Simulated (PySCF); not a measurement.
## Run report: CBr₂Cl (charge −1), energy and gradient calculation

- system: CBr₂Cl, charge −1, SMILES Cl[C-](Br)Br
- method: wB97X/def2-SVP, RKS (PySCF 2.14.0)

The geometry comes from this level: GFN2-xTB. Figures and captions count atoms from 1; the log counts them from 0 in places.

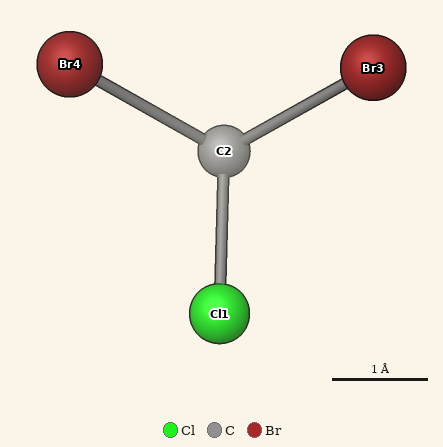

Figure 1. The structure (ball-and-stick view, seen on its broad side; atoms are numbered from 1 in the order of the input).

Input file (calc.py)
```python
import pyscf.grad
from pyscf import gto, dft

mol = gto.M(
    atom='''
Cl     0.700068     1.635482     2.743731
C     -0.836204    -0.454366     0.515196
Br     1.850344    -2.860743    -0.734102
Br    -1.714208     1.679626    -2.524825
''',
    charge=-1,
    unit='bohr',
    spin=0,
    max_memory=1860,
    basis='def2-svp',
    verbose=4,
)

mf = dft.RKS(mol, xc='wb97x')
mf.conv_tol = 1e-10
mf.grids.level = 5
mf.kernel()
if not mf.converged:
    mf = mf.newton().run(mf.mo_coeff, mf.mo_occ)

e_final = mf.e_tot
print('E = %.10f Eh' % e_final)
grad = mf.Gradients().kernel()
mf.analyze()
```

Machine: 1 thread of Intel Xeon @ 2.70GHz, 189 GiB of memory available, shared host.

Run as:
```bash
OMP_NUM_THREADS=1 python calc.py
```

What the program printed
```
PySCF version 2.14.0

[INPUT] num. atoms = 4
[INPUT] num. electrons = 94
[INPUT] charge = -1
[INPUT] spin (= nelec alpha-beta = 2S) = 0
[INPUT] symmetry False subgroup None
[INPUT] Mole.unit = bohr
[INPUT] Symbol           X                Y                Z      unit          X                Y                Z       unit  Magmom
[INPUT]  1 Cl     0.370460031694   0.865459803270   1.451919918095 AA    0.700068000000   1.635482000000   2.743731000000 Bohr   0.0
[INPUT]  2 C     -0.442500100480  -0.240440132617   0.272629982357 AA   -0.836204000000  -0.454366000000   0.515196000000 Bohr   0.0
[INPUT]  3 Br     0.979159877163  -1.513840001899  -0.388470048891 AA    1.850344000000  -2.860743000000  -0.734102000000 Bohr   0.0
[INPUT]  4 Br    -0.907119808377   0.888819802069  -1.336079851561 AA   -1.714208000000   1.679626000000  -2.524825000000 Bohr   0.0

nuclear repulsion = 547.814603122734
number of shells = 38
number of NR pGTOs = 208
number of NR cGTOs = 96
basis = def2-svp
ecp = {}

******** <class 'pyscf.dft.rks.RKS'> ********
method = RKS
initial guess = minao
damping factor = 0
level_shift factor = 0
DIIS = <class 'pyscf.scf.diis.CDIIS'>
diis_start_cycle = 1
diis_space = 8
diis_damp = 0
SCF conv_tol = 1e-10
SCF conv_tol_grad = None
SCF max_cycles = 50
direct_scf = True
direct_scf_tol = 1e-13
XC library pyscf.dft.libxc version 7.0.0
    S. Lehtola, C. Steigemann, M. J.T. Oliveira, and M. A.L. Marques.,  SoftwareX 7, 1–5 (2018)
XC functionals = wb97x
radial grids:
    Treutler-Ahlrichs [JCP 102, 346 (1995); DOI:10.1063/1.469408] (M4) radial grids

becke partition: Becke, JCP 88, 2547 (1988); DOI:10.1063/1.454033
pruning grids: <function nwchem_prune>
grids dens level: 5
symmetrized grids: False
atomic radii adjust function: <function treutler_atomic_radii_adjust>
small_rho_cutoff = 0
Set gradient conv threshold to 1e-05
Initial guess from minao.
tot grids = 175504
init E= -5643.72618074759
  HOMO = -0.211630483977587  LUMO = -0.023054040271699  gap/eV = 5.13143
cycle= 1 E= -5645.76598168968  delta_E= -2.04  |g|= 0.499  |ddm|= 2.41
  HOMO = -0.136409739756507  LUMO = 0.171915113825194  gap/eV = 8.38995
cycle= 2 E= -5645.75425532564  delta_E= 0.0117  |g|= 0.605  |ddm|= 1.22
  HOMO = -0.0821573552310335  LUMO = 0.241914708084894  gap/eV = 8.81845
cycle= 3 E= -5645.84695446541  delta_E= -0.0927  |g|= 0.0398  |ddm|= 0.59
  HOMO = -0.09520552780599  LUMO = 0.236057303510643  gap/eV = 9.01412
cycle= 4 E= -5645.84809215272  delta_E= -0.00114  |g|= 0.0195  |ddm|= 0.151
  HOMO = -0.0933564952618298  LUMO = 0.239080443318095  gap/eV = 9.04607
cycle= 5 E= -5645.84856301506  delta_E= -0.000471  |g|= 0.00888  |ddm|= 0.11
  HOMO = -0.0928497949446401  LUMO = 0.239474576929514  gap/eV = 9.04301
cycle= 6 E= -5645.84872855968  delta_E= -0.000166  |g|= 0.00381  |ddm|= 0.0845
  HOMO = -0.0926349008980347  LUMO = 0.239180905616565  gap/eV = 9.02917
cycle= 7 E= -5645.84876012386  delta_E= -3.16e-05  |g|= 0.00131  |ddm|= 0.044
  HOMO = -0.0924567033637205  LUMO = 0.23929452526994  gap/eV = 9.02741
cycle= 8 E= -5645.84876223614  delta_E= -2.11e-06  |g|= 0.000489  |ddm|= 0.00987
  HOMO = -0.0924850022656436  LUMO = 0.239262584043582  gap/eV = 9.02731
cycle= 9 E= -5645.84876246052  delta_E= -2.24e-07  |g|= 0.000113  |ddm|= 0.00321
  HOMO = -0.09247855850208  LUMO = 0.239265436866644  gap/eV = 9.02721
cycle= 10 E= -5645.84876247491  delta_E= -1.44e-08  |g|= 3.74e-05  |ddm|= 0.00058
  HOMO = -0.0924844084426484  LUMO = 0.239259585807265  gap/eV = 9.02721
cycle= 11 E= -5645.84876247606  delta_E= -1.15e-09  |g|= 9.05e-06  |ddm|= 0.00015
  HOMO = -0.0924839622439082  LUMO = 0.239259288166109  gap/eV = 9.02719
cycle= 12 E= -5645.84876247615  delta_E= -8.73e-11  |g|= 3.66e-06  |ddm|= 4.08e-05
  HOMO = -0.0924834221410986  LUMO = 0.239259421398785  gap/eV = 9.02718
```

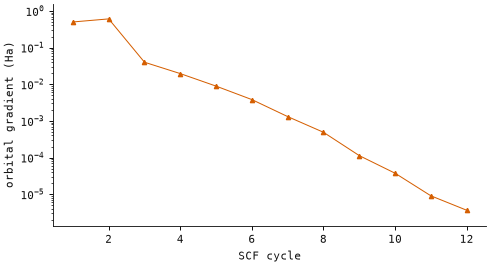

Figure 2. Convergence of the self-consistent field: orbital gradient against the SCF cycle. The residual falls almost steadily, with no more than small rises.

```
Extra cycle  E= -5645.84876247617  delta_E= -2.73e-11  |g|= 2.62e-06  |ddm|= 1.31e-05
converged SCF energy = -5645.84876247617
E = -5645.8487624762 Eh

******** <class 'pyscf.grad.rks.Gradients'> for <class 'pyscf.dft.rks.RKS'> ********
unit = Eh/Bohr
grid_response = False
--------------- RKS gradients ---------------
         x                y                z
0 Cl    -0.0069076290    -0.0063208338    -0.0026348631
1 C     0.0143084902     0.0101424613    -0.0025291195
2 Br    -0.0061912705     0.0011882788     0.0012942828
3 Br    -0.0012132747    -0.0049999873     0.0038720842
----------------------------------------------
**** SCF Summaries ****
Total Energy =                       -5645.848762476172851
Nuclear Repulsion Energy =             547.814603122733615
One-electron Energy =                -8963.872960732887805
Two-electron Energy =                 2770.209595133981111
Two-electron Coulomb Energy =         2986.823556538845878
DFT Exchange-Correlation Energy =     -216.613961404864767
HOMO-LUMO gap [eV] =                     9.027182574936244
**** MO energy ****
MO #1   energy= -482.361506193326  occ= 2
MO #2   energy= -482.361482138724  occ= 2
MO #3   energy= -101.277515950718  occ= 2
MO #4   energy= -62.2723731246653  occ= 2
MO #5   energy= -62.2723523648716  occ= 2
MO #6   energy= -56.1054336995489  occ= 2
MO #7   energy= -56.1054118543383  occ= 2
MO #8   energy= -56.1023851120279  occ= 2
MO #9   energy= -56.1023639843933  occ= 2
MO #10  energy= -56.1022915789645  occ= 2
MO #11  energy= -56.1022744662699  occ= 2
MO #12  energy= -10.174401301857   occ= 2
MO #13  energy= -9.35113344305706  occ= 2
MO #14  energy= -8.57923170106904  occ= 2
MO #15  energy= -8.5792123858713   occ= 2
MO #16  energy= -7.11892654392816  occ= 2
MO #17  energy= -7.10959939349769  occ= 2
MO #18  energy= -7.10916654780852  occ= 2
MO #19  energy= -6.41487780540272  occ= 2
MO #20  energy= -6.41486495983408  occ= 2
MO #21  energy= -6.40387809430261  occ= 2
MO #22  energy= -6.40386250337051  occ= 2
MO #23  energy= -6.40351656692487  occ= 2
MO #24  energy= -6.40350315742739  occ= 2
MO #25  energy= -2.53922881505535  occ= 2
MO #26  energy= -2.53921379850622  occ= 2
MO #27  energy= -2.53639878903672  occ= 2
MO #28  energy= -2.53638515609256  occ= 2
MO #29  energy= -2.53608982590998  occ= 2
MO #30  energy= -2.53607687048229  occ= 2
MO #31  energy= -2.52753069579252  occ= 2
MO #32  energy= -2.52752699738921  occ= 2
MO #33  energy= -2.52751597348347  occ= 2
MO #34  energy= -2.52751178944698  occ= 2
MO #35  energy= -0.79968606205049  occ= 2
MO #36  energy= -0.712114381246313 occ= 2
MO #37  energy= -0.68660243515084  occ= 2
MO #38  energy= -0.489143188057377 occ= 2
MO #39  energy= -0.322668975198718 occ= 2
MO #40  energy= -0.313862920673142 occ= 2
MO #41  energy= -0.284354591462781 occ= 2
MO #42  energy= -0.226589218419014 occ= 2
MO #43  energy= -0.225189536377503 occ= 2
MO #44  energy= -0.197117426722166 occ= 2
MO #45  energy= -0.187458308820605 occ= 2
MO #46  energy= -0.176219616558559 occ= 2
MO #47  energy= -0.0924834221410986 occ= 2
MO #48  energy= 0.239259421398785  occ= 0
MO #49  energy= 0.294326333034351  occ= 0
MO #50  energy= 0.337174571362961  occ= 0
MO #51  energy= 0.55162769629752   occ= 0
MO #52  energy= 0.638724791945268  occ= 0
MO #53  energy= 0.690206099557844  occ= 0
MO #54  energy= 0.743195828865451  occ= 0
MO #55  energy= 0.752069410623604  occ= 0
MO #56  energy= 0.76785353847879   occ= 0
MO #57  energy= 0.788563622275178  occ= 0
MO #58  energy= 0.792230126119049  occ= 0
MO #59  energy= 0.799412664860966  occ= 0
MO #60  energy= 0.828579036838772  occ= 0
MO #61  energy= 0.828734191710353  occ= 0
MO #62  energy= 0.835449876356471  occ= 0
MO #63  energy= 0.857923264587919  occ= 0
MO #64  energy= 0.861722156312307  occ= 0
MO #65  energy= 0.901909792586474  occ= 0
MO #66  energy= 0.915972232360426  occ= 0
MO #67  energy= 0.93463699525149   occ= 0
MO #68  energy= 0.94005236036272   occ= 0
MO #69  energy= 0.944232125162021  occ= 0
MO #70  energy= 1.02833156178313   occ= 0
MO #71  energy= 1.06287128251567   occ= 0
MO #72  energy= 1.08110455187076   occ= 0
MO #73  energy= 1.08375464272705   occ= 0
MO #74  energy= 1.08894751008551   occ= 0
MO #75  energy= 1.16210027365292   occ= 0
MO #76  energy= 1.17612502240702   occ= 0
MO #77  energy= 1.24655972841718   occ= 0
MO #78  energy= 1.289268032255     occ= 0
MO #79  energy= 1.35137753585326   occ= 0
MO #80  energy= 1.38606682065813   occ= 0
MO #81  energy= 1.57683857556774   occ= 0
MO #82  energy= 2.07650032473883   occ= 0
MO #83  energy= 2.09326779265198   occ= 0
MO #84  energy= 2.17776705110538   occ= 0
MO #85  energy= 2.3425067800562    occ= 0
MO #86  energy= 2.4442302769659    occ= 0
MO #87  energy= 3.72517265686628   occ= 0
MO #88  energy= 3.7405514291394    occ= 0
MO #89  energy= 3.74817159780948   occ= 0
MO #90  energy= 3.75210928350628   occ= 0
MO #91  energy= 3.77598149095622   occ= 0
MO #92  energy= 3.79031910941859   occ= 0
MO #93  energy= 3.84573105907108   occ= 0
MO #94  energy= 3.8464151843484    occ= 0
MO #95  energy= 4.02978785825258   occ= 0
MO #96  energy= 4.09381602384026   occ= 0
 ** Mulliken pop on meta-lowdin orthogonal AOs  **
 ** Mulliken pop  **
pop of  0 Cl 1s           2.00000
pop of  0 Cl 2s           1.99986
pop of  0 Cl 3s           1.87689
pop of  0 Cl 4s           0.00400
pop of  0 Cl 2px          1.99994
pop of  0 Cl 2py          1.99993
pop of  0 Cl 2pz          1.99992
pop of  0 Cl 3px          1.85835
pop of  0 Cl 3py          1.74473
pop of  0 Cl 3pz          1.68764
pop of  0 Cl 4px          0.00095
pop of  0 Cl 4py          0.00132
pop of  0 Cl 4pz          0.00138
pop of  0 Cl 3dxy         0.00295
pop of  0 Cl 3dyz         0.00389
pop of  0 Cl 3dz^2        0.00257
pop of  0 Cl 3dxz         0.00237
pop of  0 Cl 3dx2-y2      0.00082
pop of  1 C 1s            1.99991
pop of  1 C 2s            1.59095
pop of  1 C 3s            0.00910
pop of  1 C 2px           1.07177
pop of  1 C 2py           0.84996
pop of  1 C 2pz           0.77050
pop of  1 C 3px           0.00860
pop of  1 C 3py           0.00512
pop of  1 C 3pz           0.00473
pop of  1 C 3dxy          0.00344
pop of  1 C 3dyz          0.00370
pop of  1 C 3dz^2         0.00165
pop of  1 C 3dxz          0.00249
pop of  1 C 3dx2-y2       0.00182
pop of  2 Br 1s           2.00000
pop of  2 Br 2s           1.99992
pop of  2 Br 3s           1.99827
pop of  2 Br 4s           1.92967
pop of  2 Br 5s           0.00475
pop of  2 Br 2px          1.99999
pop of  2 Br 2py          1.99999
pop of  2 Br 2pz          1.99999
pop of  2 Br 3px          1.99980
pop of  2 Br 3py          1.99980
pop of  2 Br 3pz          1.99984
pop of  2 Br 4px          1.67873
pop of  2 Br 4py          1.70249
pop of  2 Br 4pz          1.91472
pop of  2 Br 5px          0.00156
pop of  2 Br 5py          0.00148
pop of  2 Br 5pz          0.00118
pop of  2 Br 3dxy         1.99991
pop of  2 Br 3dyz         1.99992
pop of  2 Br 3dz^2        1.99992
pop of  2 Br 3dxz         1.99992
pop of  2 Br 3dx2-y2      1.99992
pop of  2 Br 4dxy         0.00447
pop of  2 Br 4dyz         0.00151
pop of  2 Br 4dz^2        0.00118
pop of  2 Br 4dxz         0.00226
pop of  2 Br 4dx2-y2      0.00303
pop of  2 Br 5dxy         0.00006
pop of  2 Br 5dyz         0.00003
pop of  2 Br 5dz^2        0.00002
pop of  2 Br 5dxz         0.00004
pop of  2 Br 5dx2-y2      0.00004
pop of  3 Br 1s           2.00000
pop of  3 Br 2s           1.99992
pop of  3 Br 3s           1.99827
pop of  3 Br 4s           1.92965
pop of  3 Br 5s           0.00476
pop of  3 Br 2px          1.99999
pop of  3 Br 2py          1.99999
pop of  3 Br 2pz          1.99999
pop of  3 Br 3px          1.99985
pop of  3 Br 3py          1.99982
pop of  3 Br 3pz          1.99978
pop of  3 Br 4px          1.93774
pop of  3 Br 4py          1.78421
pop of  3 Br 4pz          1.57391
pop of  3 Br 5px          0.00101
pop of  3 Br 5py          0.00143
pop of  3 Br 5pz          0.00179
pop of  3 Br 3dxy         1.99992
pop of  3 Br 3dyz         1.99991
pop of  3 Br 3dz^2        1.99991
pop of  3 Br 3dxz         1.99992
pop of  3 Br 3dx2-y2      1.99992
pop of  3 Br 4dxy         0.00142
pop of  3 Br 4dyz         0.00523
pop of  3 Br 4dz^2        0.00221
pop of  3 Br 4dxz         0.00254
pop of  3 Br 4dx2-y2      0.00106
pop of  3 Br 5dxy         0.00001
pop of  3 Br 5dyz         0.00007
pop of  3 Br 5dz^2        0.00005
pop of  3 Br 5dxz         0.00002
pop of  3 Br 5dx2-y2      0.00002
 ** Mulliken atomic charges  **
charge of    0Cl =     -0.18751
charge of    1C =     -0.32375
charge of    2Br =     -0.24441
charge of    3Br =     -0.24433

WARN: System has nonzero charge -1; the dipole moment is origin-dependent.
Location of origin: [0. 0. 0.]

Dipole moment(X, Y, Z, Debye):  0.74302,  0.72055,  0.34420
```

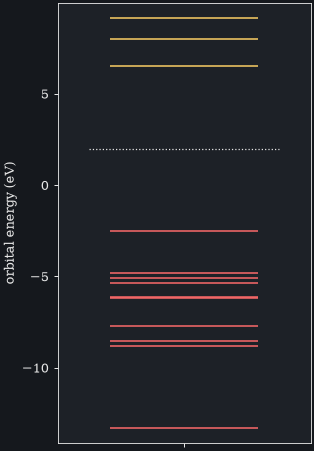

Figure 3. Orbital energies near the frontier; the dotted line parts filled from empty levels, and levels within 0.02 eV of each other stand side by side. Highest filled −2.52 eV, lowest empty 6.51 eV, 9.03 eV apart.

Results in brief

- outcome: converged
- total energy: −5645.848762 hartree
- basis functions: 96
- largest force: 0.911 eV/Å
- HOMO: −2.52 eV
- LUMO: 6.51 eV
- wall time: 47 s
- peak memory: 0.94 GiB

Notes

The record of the run, not the program, notes: dipole of an ion depends on the origin.
